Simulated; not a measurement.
**A series of single points on CoPdO₂**

System: CoPdO₂ (R-3m, 4 atoms in the cell).
Method: Kohn-Sham DFT of a periodic cell, PBEsol, all-electron LAPW, scalar-relativistic, spin-polarised.

The 7 runs differ only in the geometry, by an even scaling of the cell at fixed fractional positions. The structure derives from a Materials Project entry.

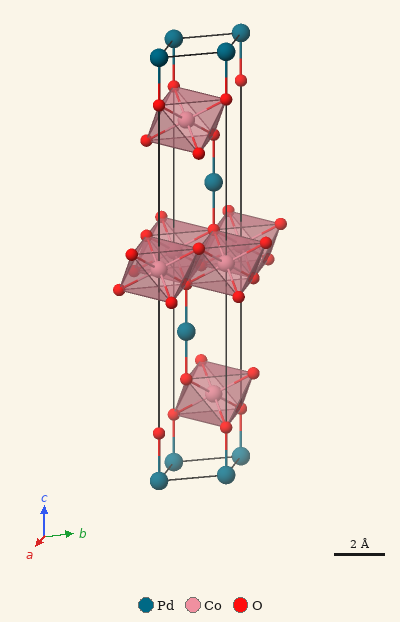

Figure 1. The structure of run 4 (polyhedral view of the cell 3 times as large as that of the calculation, set on its symmetry axes, seen slightly off an axis; polyhedra are completed across the faces of the cell). An atom can appear more than once, as a periodic image.

**Input of run 4**
```yaml
crystal:
  lattice:
    - [1.4316899074, 0.8265865534, 5.9577715763]
    - [-1.4316899074, 0.8265865534, 5.9577715763]
    - [0.0, -1.6531731068, 5.9577715763]
  atoms:
    - { symbol: Pd, position: [0.0, 0.0, 0.0] }
    - { symbol: Co, position: [0.5, 0.5, 0.5], spin: 2.0 }
    - { symbol: O, position: [0.112476, 0.112476, 0.112476] }
    - { symbol: O, position: [0.887524, 0.887524, 0.887524] }
kpoints:
  mp_grid: { grid: [11, 11, 11] }
scf:
  occupations: { method: fermi_dirac, width: 0.05 }
hamiltonian:
  xc: pbesol
  pseudopotentials: { kind: all_electron, lapw: { basis_error: 0.001 } }
magnetization:
  spin_polarized: true
output:
  forces: true
  stress: true
  eigenvalues: true
```

Command:
```bash
dft run input.yaml --threads 4 --pin off --max-ram 12288MiB --backend cpu --events-out ev --progress --plain --runs-dir out
```

Lattice vectors (Å) and fractional positions of run 4:
```
   1.431690    0.826587    5.957772
  -1.431690    0.826587    5.957772
   0.000000   -1.653173    5.957772
Pd  0.000000  0.000000  0.000000
Co  0.500000  0.500000  0.500000
O   0.112476  0.112476  0.112476
O   0.887524  0.887524  0.887524
```

Run 2 differs from it as follows:
```diff
-    - [1.4316899074, 0.8265865534, 5.9577715763]
-    - [-1.4316899074, 0.8265865534, 5.9577715763]
-    - [0.0, -1.6531731068, 5.9577715763]
+    - [1.4123403745, 0.8154150954, 5.877251279]
+    - [-1.4123403745, 0.8154150954, 5.877251279]
+    - [0.0, -1.6308301908, 5.877251279]
```

**Results, with one run withheld**

| run | volume per atom (Å³) | free energy per atom, from the lowest run given (meV) | pressure (GPa) |
| --- | --- | --- | --- |
| 1 | 9.941 | 0.00 | 3.13 |
| 2 | 10.153 | ? | ? |
| 3 | 10.364 | 5.19 | −6.66 |
| 4 | 10.576 | 16.73 | −10.72 |
| 5 | 10.787 | 33.30 | −14.31 |
| 6 | 10.999 | 54.32 | −17.47 |
| 7 | 11.210 | 79.25 | −20.24 |

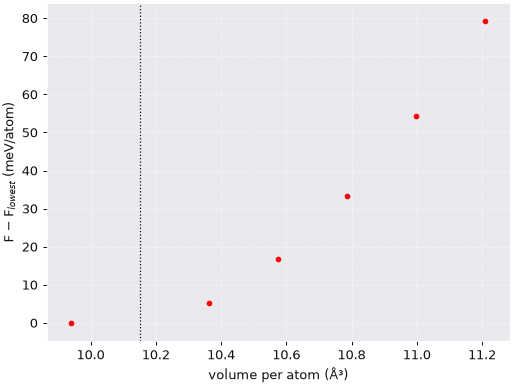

Figure 2. Free energy per atom of the runs given; the dotted line marks run 2.

Estimate the energy of run 2 from the others.

A cubic polynomial in V^(−2/3) (the Birch–Murnaghan form), fitted to the 6 runs given, misses them by at most 0.03 meV per atom. With x = V^(−2/3) − 0.20681 Å⁻², it reads F = 20.716 − 5645.6 x + 3.5788e+05 x² + 7.4519e+05 x³ (meV per atom). At run 2 it gives −0.62 meV per atom, and the run itself gives −0.63. The slope of the fit gives a pressure −dF/dV of −2.08 GPa there, and the run prints −2.07 GPa. The fit has its minimum at 10.065 Å³ per atom, where V d²F/dV² gives 244 GPa. Cell shape and fractional positions are held, so this is the stiffness under even scaling; the relaxed bulk modulus wasn't computed.

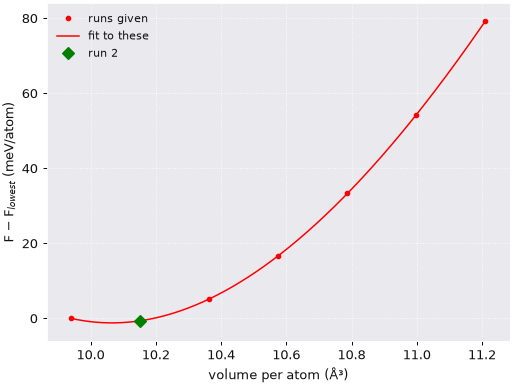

Figure 3. The fit and the withheld run.

**Output, shortened to warnings, some set-up lines, iterations and results (run 2)**
```
WARN: the starting moments were not kept: the SCF closed with an absolute magnetisation of 1.2e-6 μB, where they sum to 2 μB in size (1 site). That is at most 0.1 of that sum. Measured as dr2_m measures the in/out step, that magnetisation stands 1.1e-13 eV from none, at or under the dr2_threshold of 1.0e-7 eV: it is no larger than a step whose dr2_m would equal this threshold. The system may hold …
Basis set: ecut = 465.217622143961 eV, 903 PW (Γ), FFT grids on a1−a3, a2−a3, a3, exchange–correlation at level 2
Symmetry: 12 space group operations
k-points: 146 of 1331
Initial density: superposition of atomic densities (chi_scale 0.1, normalization cell, long waves kept (reshape's long-wave potential 0.65 eV rms))
[...]
SCF iter   1: F=—  HF=-179213.656931 eV  |F-HF|=—  |Δ(HF+E_count)|=         —  Δρ=1.28e-1 (↑1.28e-1 ↓1.17e-1)  dr2=7.30e1  dr2_m=9.12e-2  M=1.436 μB ∫|m|=1.949 μB  β_m=0.30  …
SCF iter   2: F=—  HF=-179208.182043 eV  |F-HF|=—  |Δ(HF+E_count)|=    5.47e0  Δρ=6.74e-2 (↑6.74e-2 ↓4.87e-2)  dr2=5.09e-1  dr2_m=1.11e0  M=0.079 μB ∫|m|=0.333 μB  β_m=0.27  …
SCF iter   3: F=—  HF=-179207.464868 eV  |F-HF|=—  |Δ(HF+E_count)|=   7.17e-1  Δρ=5.04e-2 (↑4.09e-2 ↓5.04e-2)  dr2=2.62e0  dr2_m=6.17e-1  M=0.149 μB ∫|m|=0.374 μB  β_m=0.21  …
SCF iter   4: F=—  HF=-179207.455785 eV  |F-HF|=—  |Δ(HF+E_count)|=   9.08e-3  Δρ=3.74e-2 (↑3.74e-2 ↓3.39e-2)  dr2=1.35e0  dr2_m=3.44e-1  M=0.050 μB ∫|m|=0.233 μB  β_m=0.20  …
SCF iter   5: F=—  HF=-179207.239258 eV  |F-HF|=—  |Δ(HF+E_count)|=         —  Δρ=1.82e-2 (↑1.65e-2 ↓1.82e-2)  dr2=8.94e-1  dr2_m=6.15e-2  M=0.029 μB ∫|m|=0.133 μB  β_m=0.40  …
[... 9 lines ...]
SCF iter  15: F=—  HF=-179207.063782 eV  |F-HF|=—  |Δ(HF+E_count)|=   7.70e-8  Δρ=6.01e-6 (↑6.01e-6 ↓5.63e-6)  dr2=8.25e-8  dr2_m=4.01e-10  M=-0.000 μB ∫|m|=0.000 μB  …
SCF iter  16: F=—  HF=-179207.063782 eV  |F-HF|=—  |Δ(HF+E_count)|=   1.60e-8  Δρ=2.32e-6 (↑1.90e-6 ↓2.32e-6)  dr2=1.12e-8  dr2_m=9.50e-11  M=-0.000 μB ∫|m|=0.000 μB  …
SCF iter  17: F=—  HF=-179207.063782 eV  |F-HF|=—  |Δ(HF+E_count)|=  5.82e-10  Δρ=8.16e-7 (↑6.25e-7 ↓8.16e-7)  dr2=7.93e-10  dr2_m=1.05e-11  M=0.000 μB ∫|m|=0.000 μB  …
SCF iter  18: F=-179207.063782 eV  HF=-179207.063782 eV  |F-HF|=3.78e-10  |Δ(HF+E_count)|=  1.75e-10  Δρ=2.44e-7 (↑1.98e-7 ↓2.44e-7)  dr2=7.31e-11  dr2_m=5.45e-13  M=0.000 μB …
SCF 1 converged in 18 iterations: F = -179207.063782 eV  dr2 = 7.31e-11
WARN: the starting moments were not kept: the SCF closed with an absolute magnetisation of 1.2e-6 μB, where they sum to 2 μB in size (1 site). That is at most 0.1 of that sum. Measured as dr2_m measures the in/out step, that magnetisation stands 1.1e-13 eV from none, at or under the dr2_threshold …
SCF converged after 18 iterations
Magnetization: 0.0000 μB (34.5000 up, 34.5000 down)
Absolute magnetization: 0.0000 μB (∫|ρ↑−ρ↓|)
Spin contamination: 0.0000 ħ² per cell (⟨S²⟩ above its minimum at these occupations)
Per-site moments (μB) at R_I (Å): [(1.3300962820039786e-7, 1.0612197849199723), (1.739986146276351e-7, 1.0398925023776242), (-2.1935348737400773e-7, 0.8502245144056713), (-2.1935348737400773e-7, 0.8502245144056713)]
Free energy (F): -179207.063782 eV
Harris-Foulkes:  -179207.063782 eV  (|F-HF|=3.78e-10)
Internal energy: -179207.061522 eV  (E = F + TS)
E sigma→0 (E₀):  -179207.062652 eV
Entropy (-TS):   -0.002260 eV (-0.565 meV/atom)
Fermi energy:    15.611315 eV
--- Per-component energies (eV) ---
  E_band       = -9732.699497
  E_kinetic    = 185731.577027
  E_xc         = -5896.207000
  E_electrostatic = -359042.431550  (all electrons and nuclei)
  E_smearing   = -0.002260  (= −TS)
  E_closure    = 0.000000  (closes the sum)
[...]
```

The program warns: some starting moments were not kept.

Run times: 7 timed runs behind this (PBEsol single point; inputs of 4 atoms) took 31 to 34 s of wall time each (median 32 s), on 4 threads of AMD EPYC 9R45 (Zen 5). The hosts were shared, and the program was a development build.
